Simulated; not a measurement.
# C₇H₉FeO₄P: a spread of methods and bases

Aim: run C₇H₉FeO₄P under a spread of inputs, and see what each costs and gives.

Program: an electronic-structure code, Gaussian basis. Level of theory: the settings change from run to run. These are calculated values, not measurements.

### Step 1. The relaxed structure

The structure was relaxed beforehand with PBE0-D4 in a triple-zeta def2 set.

SMILES `C[P+](C)(C)[Fe-5]([C]#[O+])([C]#[O+])([C]#[O+])[C]#[O+]`, 22 atoms, charge 0, spin multiplicity 1.

Atoms are counted from 1 here; the program's logs count them from 0.

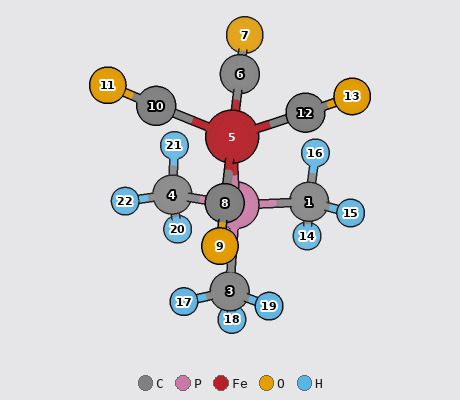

The structure; carbon grey, phosphorus pink, iron red, oxygen amber, hydrogen blue; atoms are numbered from 1 in the order of the file.

### Step 2. LC-wPBE/def2-SVPD

This run has multiplicity 3, density fitting with def2-universal-jkfit.

in.yaml

```yaml
crystal:
  periodic: [false, false, false]
  atoms:
    - {symbol: C, position_ang: [-1.877677, 0.374670, 0.947097]}
    - {symbol: P, position_ang: [-0.316598, -0.354817, 0.354755]}
    - {symbol: C, position_ang: [-0.871816, -1.982194, -0.244833]}
    - {symbol: C, position_ang: [0.518286, -0.798996, 1.912227]}
    - {symbol: Fe, position_ang: [0.857694, 0.917167, -1.015115]}
    - {symbol: C, position_ang: [0.919607, 2.099083, 0.310523]}
    - {symbol: O, position_ang: [0.944282, 2.841378, 1.179371]}
    - {symbol: C, position_ang: [0.729827, -0.339143, -2.269707]}
    - {symbol: O, position_ang: [0.643087, -1.150590, -3.068414]}
    - {symbol: C, position_ang: [2.623183, 0.776267, -1.019209]}
    - {symbol: O, position_ang: [3.764762, 0.704092, -1.040190]}
    - {symbol: C, position_ang: [0.011869, 2.075406, -2.054264]}
    - {symbol: O, position_ang: [-0.511725, 2.831494, -2.734771]}
    - {symbol: H, position_ang: [-2.395211, -0.295353, 1.638203]}
    - {symbol: H, position_ang: [-2.521701, 0.581986, 0.091176]}
    - {symbol: H, position_ang: [-1.670946, 1.319976, 1.451550]}
    - {symbol: H, position_ang: [-0.009819, -2.588574, -0.526666]}
    - {symbol: H, position_ang: [-1.437461, -2.501736, 0.531719]}
    - {symbol: H, position_ang: [-1.503109, -1.858585, -1.125914]}
    - {symbol: H, position_ang: [-0.126444, -1.407095, 2.551672]}
    - {symbol: H, position_ang: [0.800334, 0.108945, 2.447846]}
    - {symbol: H, position_ang: [1.429555, -1.353377, 1.682911]}
basis:
  gaussian: {orbitals: def2-SVPD, fitting: {mean_field: def2-universal-jkfit}}
magnetization: {spin_polarized: true, initial_magnetization: 2}
hamiltonian: {xc: {name: LC-wPBE}}
```

The run is started by

```
$ dft run in.yaml --threads 11 --pin off --events-out ev --progress --plain --max-ram 110592MiB --backend cuda --devices 0, --max-vram 75GiB
```

Standard output:

```text
Functional definition: LC-wPBE
  name "LC-wPBE"
  cite "Vydrov & Scuseria, J. Chem. Phys. 125, 234109 (2006) doi:10.1063/1.2409292"
  cite "Heyd & Scuseria, J. Chem. Phys. 120, 7274 (2004) doi:10.1063/1.1668634"
  cite "Ernzerhof & Perdew, J. Chem. Phys. 109, 3313 (1998) doi:10.1063/1.476928"
  cite "Perdew, Burke & Ernzerhof, Phys. Rev. Lett. 77, 3865 (1996) doi:10.1103/PhysRevLett.77.3865"
  parent pbe
  parameter omega = 0.4/bohr
  exchange = pbe_x_sr(omega) + exact_x_lr(omega)
  correlation = pbe_c
1387 factors; integrals over basis functions are off by at most 2.2e-1 eV
1387 factors; integrals over basis functions are off by at most 4.5e-4 eV
mean field evaluation 1: about -59205.2879 eV, gradient 9.6e1 eV
mean field evaluation 2: about -58981.3458 eV, gradient 2.4e2 eV
mean field evaluation 4: about -59222.9602 eV, gradient 6.2e1 eV
mean field evaluation 8: about -59233.2086 eV, gradient 1.7e0 eV
mean field evaluation 16: about -59233.2426 eV, gradient 7.4e-2 eV
mean field evaluation 32: about -59233.5005 eV, gradient 3.7e-1 eV
mean field -59233.50601211 eV, -2176.7911960325 hartree, gradient 7.9e-6 eV, S^2 2.028431; 6 other end points of the search recorded, 0 dependent functions left out
reference -59233.50601212 eV, -2176.7911960330 hartree; 63, 61 occupied and 299, 301 virtual orbitals, 1387 factors
Total energy: -59233.50601212 eV, -2176.7911960330 hartree
```

Wall time 7 s (1 × H100 with 11 threads of AMD EPYC 7R13, shared host); peak host memory 0.95 GiB.

⟨S²⟩ 2.028.

### Step 3. RPA/def2-TZVPD

This run has atoms shaken by 0.08 Å.

in.yaml

```yaml
crystal:
  periodic: [false, false, false]
  atoms:
    - {symbol: C, position_ang: [-1.921909, 0.351760, 0.930683]}
    - {symbol: P, position_ang: [-0.299314, -0.371661, 0.356056]}
    - {symbol: C, position_ang: [-0.866985, -1.972081, -0.289703]}
    - {symbol: C, position_ang: [0.488545, -0.731174, 1.876034]}
    - {symbol: Fe, position_ang: [0.692367, 0.794529, -1.032017]}
    - {symbol: C, position_ang: [0.983002, 2.154680, 0.283185]}
    - {symbol: O, position_ang: [1.031107, 2.830097, 1.274138]}
    - {symbol: C, position_ang: [0.694505, -0.285096, -2.153581]}
    - {symbol: O, position_ang: [0.635266, -1.164517, -2.836461]}
    - {symbol: C, position_ang: [2.692722, 0.716185, -0.920806]}
    - {symbol: O, position_ang: [3.794355, 0.654204, -1.043568]}
    - {symbol: C, position_ang: [0.017979, 1.967390, -2.209185]}
    - {symbol: O, position_ang: [-0.393124, 2.733312, -2.837753]}
    - {symbol: H, position_ang: [-2.397582, -0.332204, 1.707977]}
    - {symbol: H, position_ang: [-2.594303, 0.679687, 0.142397]}
    - {symbol: H, position_ang: [-1.611706, 1.371316, 1.513870]}
    - {symbol: H, position_ang: [0.058039, -2.598325, -0.557960]}
    - {symbol: H, position_ang: [-1.455769, -2.510945, 0.477866]}
    - {symbol: H, position_ang: [-1.569274, -1.780779, -1.013224]}
    - {symbol: H, position_ang: [-0.085035, -1.377083, 2.510134]}
    - {symbol: H, position_ang: [0.787250, 0.074411, 2.550958]}
    - {symbol: H, position_ang: [1.462422, -1.286839, 1.570282]}
basis:
  gaussian: {orbitals: def2-TZVPD}
hamiltonian: {xc: {name: HF}}
correlation: {method: rpa}
```

Launched as before.

Standard output:

```text
Functional definition: HF
  name "HF"
  cite "Fock, Z. Phys. 61, 126 (1930) doi:10.1007/BF01340294"
  parent pbe
  exchange = exact_x
  correlation = 0
4000 factors; integrals over basis functions are off by at most 1.4e-3 eV
mean field evaluation 1: about -59102.4805 eV, gradient 1.3e2 eV
mean field evaluation 2: about -59103.2731 eV, gradient 1.3e2 eV
mean field evaluation 4: about -59121.5684 eV, gradient 6.3e1 eV
mean field evaluation 8: about -59127.3079 eV, gradient 1.7e0 eV
mean field evaluation 16: about -59127.3791 eV, gradient 4.2e-1 eV
mean field evaluation 32: about -58953.9233 eV, gradient 3.4e2 eV
mean field -59127.38404031 eV, -2172.8912855011 hartree, gradient 2.5e-6 eV, S^2 0.000000; 0 other end points of the search recorded, 0 dependent functions left out; unrestricted orbitals would lower it
21 core orbitals not correlated: weight in the atoms' cores, before any rotation towards them, 1.000 or more for the frozen orbitals, at most 0.000 for the correlated occupied ones
reference -59127.38404031 eV, -2172.8912855011 hartree; 41, 41 occupied and 529, 529 virtual orbitals, 4000 factors
Total energy: -59214.02184449 eV, -2176.0751660793 hartree
```

Wall time 6.5 s (1 × H100 with 11 threads of AMD EPYC 7R13, shared host); peak host memory 4.9 GiB.

### Step 4. PBE-QIDH/cc-pVDZ

This run has atoms shaken by 0.03 Å, relativity set to scalar, the search for lower states set to full.

in.yaml

```yaml
crystal:
  periodic: [false, false, false]
  atoms:
    - {symbol: C, position_ang: [-1.898604, 0.386623, 0.922049]}
    - {symbol: P, position_ang: [-0.362281, -0.425693, 0.354597]}
    - {symbol: C, position_ang: [-0.894023, -2.024127, -0.267679]}
    - {symbol: C, position_ang: [0.493310, -0.820565, 1.917448]}
    - {symbol: Fe, position_ang: [0.873182, 0.950165, -1.019789]}
    - {symbol: C, position_ang: [0.939410, 2.109843, 0.253874]}
    - {symbol: O, position_ang: [0.904317, 2.858883, 1.166220]}
    - {symbol: C, position_ang: [0.736251, -0.356977, -2.289706]}
    - {symbol: O, position_ang: [0.635905, -1.166440, -3.000258]}
    - {symbol: C, position_ang: [2.667124, 0.772849, -1.003220]}
    - {symbol: O, position_ang: [3.728961, 0.672947, -1.027955]}
    - {symbol: C, position_ang: [0.018229, 2.088794, -2.098592]}
    - {symbol: O, position_ang: [-0.538239, 2.800369, -2.674244]}
    - {symbol: H, position_ang: [-2.431657, -0.304673, 1.658173]}
    - {symbol: H, position_ang: [-2.523542, 0.617241, 0.097949]}
    - {symbol: H, position_ang: [-1.679613, 1.330400, 1.471278]}
    - {symbol: H, position_ang: [-0.024788, -2.580950, -0.556354]}
    - {symbol: H, position_ang: [-1.417677, -2.483239, 0.549294]}
    - {symbol: H, position_ang: [-1.480932, -1.874427, -1.068157]}
    - {symbol: H, position_ang: [-0.118510, -1.415197, 2.539967]}
    - {symbol: H, position_ang: [0.772267, 0.148831, 2.530371]}
    - {symbol: H, position_ang: [1.407670, -1.392787, 1.660010]}
basis:
  gaussian: {orbitals: cc-pVDZ}
hamiltonian: {xc: {name: PBE-QIDH}, pseudopotentials: {relativity: scalar}}
scf: {lower_state_search: full}
output: {forces: true}
```

The run is started by

```
$ dft run in.yaml --threads 11 --pin off --events-out ev --progress --plain --max-ram 110592MiB --backend cpu
```

Standard output, shortened:

```text
Functional definition: PBE-QIDH
  name "PBE-QIDH"
  cite "Brémond, Sancho-García, Pérez-Jiménez & Adamo, J. Chem. Phys. 141, 031101 (2014) doi:10.1063/1.4890314"
  cite "Perdew, Burke & Ernzerhof, Phys. Rev. Lett. 77, 3865 (1996) doi:10.1103/PhysRevLett.77.3865"
[...]
2485 factors; integrals over basis functions are off by at most 9.8e-4 eV
[...]
mean field -59433.10442939 eV, -2184.1263025751 hartree, gradient 3.4e-6 eV, S^2 0.000000; 5 other end points of the search recorded, 0 dependent functions left out; unrestricted orbitals would lower it
21 core orbitals not correlated: weight in the atoms' cores, before any rotation towards them, 1.000 or more for the frozen orbitals, at most 0.000 for the correlated occupied ones
reference -59433.10445256 eV, -2184.1263034265 hartree; 41, 41 occupied and 198, 198 virtual orbitals, 2485 factors
[...]
Atom 12 at    -0.538239     2.800369    -2.674244 Å, force    -6.066263     7.921983    -6.652122 eV/Å
Atom 13 at    -2.431657    -0.304673     1.658173 Å, force     0.385445     0.777953    -0.895463 eV/Å
Atom 14 at    -2.523542     0.617241     0.097949 Å, force    -0.841176     0.201874    -1.078682 eV/Å
Atom 15 at    -1.679613     1.330400     1.471278 Å, force     0.145179    -0.505243    -0.403948 eV/Å
Atom 16 at    -0.024788    -2.580950    -0.556354 Å, force     0.616968    -0.586459    -0.131151 eV/Å
Atom 17 at    -1.417677    -2.483239     0.549294 Å, force    -0.493112    -0.754525     0.381186 eV/Å
Atom 18 at    -1.480932    -1.874427    -1.068157 Å, force    -2.550251     0.464431    -3.275120 eV/Å
Atom 19 at    -0.118510    -1.415197     2.539967 Å, force    -0.983690    -0.995216     1.002162 eV/Å
Atom 20 at     0.772267     0.148831     2.530371 Å, force    -0.447840    -1.832347    -1.502467 eV/Å
Atom 21 at     1.407670    -1.392787     1.660010 Å, force    -0.236118     0.384643     0.218200 eV/Å
Dipole moment:    -0.526984    -0.802607     0.403393 e Å
```

Wall time 32 s (11 threads of AMD EPYC 7R13, shared host); peak memory 1.5 GiB.

Largest force 13.002 eV/Å, dipole 5.00 D.

### Step 5. B3LYP/6-31G

Set apart from the defaults: charge +1, multiplicity 2, restricted open-shell orbitals, D4 dispersion, high accuracy.

in.yaml

```yaml
crystal:
  periodic: [false, false, false]
  atoms:
    - {symbol: C, position_ang: [-1.877677, 0.374670, 0.947097]}
    - {symbol: P, position_ang: [-0.316598, -0.354817, 0.354755]}
    - {symbol: C, position_ang: [-0.871816, -1.982194, -0.244833]}
    - {symbol: C, position_ang: [0.518286, -0.798996, 1.912227]}
    - {symbol: Fe, position_ang: [0.857694, 0.917167, -1.015115]}
    - {symbol: C, position_ang: [0.919607, 2.099083, 0.310523]}
    - {symbol: O, position_ang: [0.944282, 2.841378, 1.179371]}
    - {symbol: C, position_ang: [0.729827, -0.339143, -2.269707]}
    - {symbol: O, position_ang: [0.643087, -1.150590, -3.068414]}
    - {symbol: C, position_ang: [2.623183, 0.776267, -1.019209]}
    - {symbol: O, position_ang: [3.764762, 0.704092, -1.040190]}
    - {symbol: C, position_ang: [0.011869, 2.075406, -2.054264]}
    - {symbol: O, position_ang: [-0.511725, 2.831494, -2.734771]}
    - {symbol: H, position_ang: [-2.395211, -0.295353, 1.638203]}
    - {symbol: H, position_ang: [-2.521701, 0.581986, 0.091176]}
    - {symbol: H, position_ang: [-1.670946, 1.319976, 1.451550]}
    - {symbol: H, position_ang: [-0.009819, -2.588574, -0.526666]}
    - {symbol: H, position_ang: [-1.437461, -2.501736, 0.531719]}
    - {symbol: H, position_ang: [-1.503109, -1.858585, -1.125914]}
    - {symbol: H, position_ang: [-0.126444, -1.407095, 2.551672]}
    - {symbol: H, position_ang: [0.800334, 0.108945, 2.447846]}
    - {symbol: H, position_ang: [1.429555, -1.353377, 1.682911]}
basis:
  gaussian: {orbitals: 6-31G}
total_charge: 1
magnetization: {spin_polarized: false, initial_magnetization: 1}
hamiltonian: {xc: {name: B3LYP}, dispersion: d4}
accuracy: high
```

Launched as before.

Standard output, shortened:

```text
Functional definition: B3LYP
  name "B3LYP"
  cite "Stephens, Devlin, Chabalowski & Frisch, J. Phys. Chem. 98, 11623 (1994) doi:10.1021/j100096a001"
  cite "Becke, Phys. Rev. A 38, 3098 (1988) doi:10.1103/PhysRevA.38.3098"
  cite "Lee, Yang & Parr, Phys. Rev. B 37, 785 (1988) doi:10.1103/PhysRevB.37.785"
  cite "Vosko, Wilk & Nusair, Can. J. Phys. 58, 1200 (1980) doi:10.1139/p80-159"
[...]
3976 factors; integrals over basis functions are off by at most 2.2e-8 eV
[...]
mean field -59254.87065255 eV, -2177.5763320872 hartree, gradient 2.9e-8 eV, S^2 0.750000; 4 other end points of the search recorded, 0 dependent functions left out
reference -59254.87071204 eV, -2177.5763342735 hartree; 62, 61 occupied and 97, 98 virtual orbitals, 3976 factors
Total energy: -59256.16525615 eV, -2177.6239078922 hartree
```

It took 19 s on 11 threads of AMD EPYC 7R13, shared host; peak memory 1.7 GiB.

### Step 6. r2SCAN50/pcseg-2

Options: charge -1, multiplicity 2, density fitting with def2-universal-jkfit.

in.yaml: that of step 5 with these lines changed.

```diff
@@ -26,6 +26,5 @@
 basis:
-  gaussian: {orbitals: 6-31G}
-total_charge: 1
-magnetization: {spin_polarized: false, initial_magnetization: 1}
-hamiltonian: {xc: {name: B3LYP}, dispersion: d4}
-accuracy: high
+  gaussian: {orbitals: pcseg-2, fitting: {mean_field: def2-universal-jkfit}}
+total_charge: -1
+magnetization: {spin_polarized: true, initial_magnetization: 1}
+hamiltonian: {xc: {name: r2SCAN50}}
```

The run is started by

```
$ dft run in.yaml --threads 11 --pin off --events-out ev --progress --plain --max-ram 110592MiB --backend cuda --devices 0, --max-vram 75GiB
```

Standard output, shortened:

```text
Functional definition: r2SCAN50
  name "r2SCAN50"
  cite "Bursch, Neugebauer, Ehlert & Grimme, J. Chem. Phys. 156, 134105 (2022) doi:10.1063/5.0086040"
  cite "Furness, Kaplan, Ning, Perdew & Sun, J. Phys. Chem. Lett. 11, 8208 (2020) doi:10.1021/acs.jpclett.0c02405"
  cite "Furness, Kaplan, Ning, Perdew & Sun, J. Phys. Chem. Lett. 11, 9248 (2020) doi:10.1021/acs.jpclett.0c03077"
  parent r2scan
[...]
1387 factors; integrals over basis functions are off by at most 1.0e0 eV
[...]
mean field -59260.30116243 eV, -2177.7758996445 hartree, gradient 2.7e-5 eV, S^2 1.549884; 6 other end points of the search recorded, 0 dependent functions left out
reference -59260.30117637 eV, -2177.7759001569 hartree; 63, 62 occupied and 483, 484 virtual orbitals, 1387 factors
Total energy: -59260.30117637 eV, -2177.7759001569 hartree
```

Run time: 6 s. Hardware: 1 × H100 with 11 threads of AMD EPYC 7R13, shared host; peak host memory 1.3 GiB.

⟨S²⟩ 1.550. The spin excess of 0.80 shows a contaminated determinant.

### Step 7. wB97M-V/def2-mTZVPP

Options: charge -1, multiplicity 2, density fitting with def2-universal-jkfit, high accuracy.

in.yaml: that of step 6 with these lines changed.

```diff
@@ -26,5 +26,7 @@
 basis:
-  gaussian: {orbitals: pcseg-2, fitting: {mean_field: def2-universal-jkfit}}
+  gaussian: {orbitals: def2-mTZVPP, fitting: {mean_field: def2-universal-jkfit}}
 total_charge: -1
 magnetization: {spin_polarized: true, initial_magnetization: 1}
-hamiltonian: {xc: {name: r2SCAN50}}
+hamiltonian: {xc: {name: wB97M-V}}
+accuracy: high
+output: {forces: true}
```

The command is unchanged.

Standard output:

```text
Functional definition: wB97M-V
  name "wB97M-V"
  cite "Mardirossian & Head-Gordon, J. Chem. Phys. 144, 214110 (2016) doi:10.1063/1.4952647"
  cite "Becke, J. Chem. Phys. 107, 8554 (1997) doi:10.1063/1.475007"
  cite "Vydrov & Van Voorhis, J. Chem. Phys. 133, 244103 (2010) doi:10.1063/1.3521275"
  # Of w^i u^j: cxij and so on, Table III.
  parameter omega = 0.3/bohr
  parameter cx = 0.15
  parameter cx01 = 1.007
  parameter cx10 = 0.259
  parameter css00 = 0.443
  parameter css04 = -1.437
  parameter css10 = -4.535
  parameter css20 = -3.390
  parameter css43 = 4.278
  parameter cos00 = 1.000
  parameter cos10 = 1.358
  parameter cos20 = 2.924
  parameter cos21 = -8.812
  parameter cos60 = -1.390
  parameter cos61 = 9.142
  parameter b = 6.0
  parameter c = 0.01
  gx(w, u) = 1 - cx + cx01*u + cx10*w
  gss(w, u) = css00 + css04*u^4 + css10*w + css20*w^2 + css43*w^4*u^3
  gos(w, u) = cos00 + cos10*w + (cos20 + cos21*u)*w^2 + (cos60 + cos61*u)*w^6
  exchange = spin_sum(e_x_unif_sr(omega)*gx(b97_w, b97_u_x)) + cx*exact_x_sr(omega) + exact_x_lr(omega)
  correlation = spin_sum(e_c_pw_mod_same_spin*gss(b97_w, b97_u_same))
      + integral(e_c_pw_mod_opposite_spin*gos(b97_w_opposite, b97_u_opposite)) + vv10(b, c)
1387 factors; integrals over basis functions are off by at most 8.8e-1 eV
1387 factors; integrals over basis functions are off by at most 1.2e-5 eV
mean field evaluation 1: about -59247.3417 eV, gradient 9.1e1 eV
mean field evaluation 2: about -59022.3528 eV, gradient 2.6e2 eV
mean field evaluation 4: about -59258.5782 eV, gradient 7.3e1 eV
mean field evaluation 8: about -59269.5655 eV, gradient 1.7e0 eV
mean field evaluation 16: about -59269.6139 eV, gradient 1.0e-1 eV
mean field evaluation 32: about -59269.6167 eV, gradient 2.0e-3 eV
mean field evaluation 64: about -59269.6167 eV, gradient 3.4e-6 eV
mean field evaluation 96: about -59269.4785 eV, gradient 5.8e-1 eV
mean field -59269.61665746 eV, -2178.1182377726 hartree, gradient 9.9e-8 eV, S^2 0.796711; 6 other end points of the search recorded, 0 dependent functions left out
the calculation of the forces begins
reference -59269.61666464 eV, -2178.1182380363 hartree; 63, 62 occupied and 271, 272 virtual orbitals, 1387 factors
Total energy: -59269.61666464 eV, -2178.1182380363 hartree
Atom 0 at    -1.877677     0.374670     0.947097 Å, force    -0.433477    -0.253497     0.473006 eV/Å
Atom 1 at    -0.316598    -0.354817     0.354755 Å, force     0.150030     0.037839    -0.315000 eV/Å
Atom 2 at    -0.871816    -1.982194    -0.244833 Å, force    -0.448003    -0.577681     0.404927 eV/Å
Atom 3 at     0.518286    -0.798996     1.912227 Å, force    -0.265034    -0.335475     0.543456 eV/Å
Atom 4 at     0.857694     0.917167    -1.015115 Å, force     1.318709     1.523756    -1.382871 eV/Å
Atom 5 at     0.919607     2.099083     0.310523 Å, force    -0.725968    -0.668302     0.981075 eV/Å
Atom 6 at     0.944282     2.841378     1.179371 Å, force     0.440801     1.956673     1.346021 eV/Å
Atom 7 at     0.729827    -0.339143    -2.269707 Å, force    -0.649354    -0.970463     0.408855 eV/Å
Atom 8 at     0.643087    -1.150590    -3.068414 Å, force     0.147171    -1.234964    -1.915211 eV/Å
Atom 9 at     2.623183     0.776267    -1.019209 Å, force    -1.464785     0.439283    -0.281011 eV/Å
Atom 10 at     3.764762     0.704092    -1.040190 Å, force     2.021233    -0.297218     0.111573 eV/Å
Atom 11 at     0.011869     2.075406    -2.054264 Å, force     1.087205    -0.822710     0.722733 eV/Å
Atom 12 at    -0.511725     2.831494    -2.734771 Å, force    -1.131198     1.269155    -1.135943 eV/Å
Atom 13 at    -2.395211    -0.295353     1.638203 Å, force    -0.186188     0.063616     0.108768 eV/Å
Atom 14 at    -2.521701     0.581986     0.091176 Å, force     0.038078    -0.013328    -0.038466 eV/Å
Atom 15 at    -1.670946     1.319976     1.451550 Å, force     0.058003     0.023536    -0.024751 eV/Å
Atom 16 at    -0.009819    -2.588574    -0.526666 Å, force     0.030240     0.043503    -0.034254 eV/Å
Atom 17 at    -1.437461    -2.501736     0.531719 Å, force    -0.088823    -0.220477    -0.048231 eV/Å
Atom 18 at    -1.503109    -1.858585    -1.125914 Å, force     0.036675     0.039201    -0.031653 eV/Å
Atom 19 at    -0.126444    -1.407095     2.551672 Å, force     0.061134    -0.057870     0.208315 eV/Å
Atom 20 at     0.800334     0.108945     2.447846 Å, force     0.006784     0.048143    -0.045836 eV/Å
Atom 21 at     1.429555    -1.353377     1.682911 Å, force    -0.003233     0.007280    -0.055500 eV/Å
Dipole moment:    -0.625830    -0.684837     0.721774 e Å
```

It took 20 s on 1 × H100 with 11 threads of AMD EPYC 7R13, shared host; peak host memory 2.7 GiB.

Largest force 2.444 eV/Å, ⟨S²⟩ 0.797.

[end of part 1 of 2]
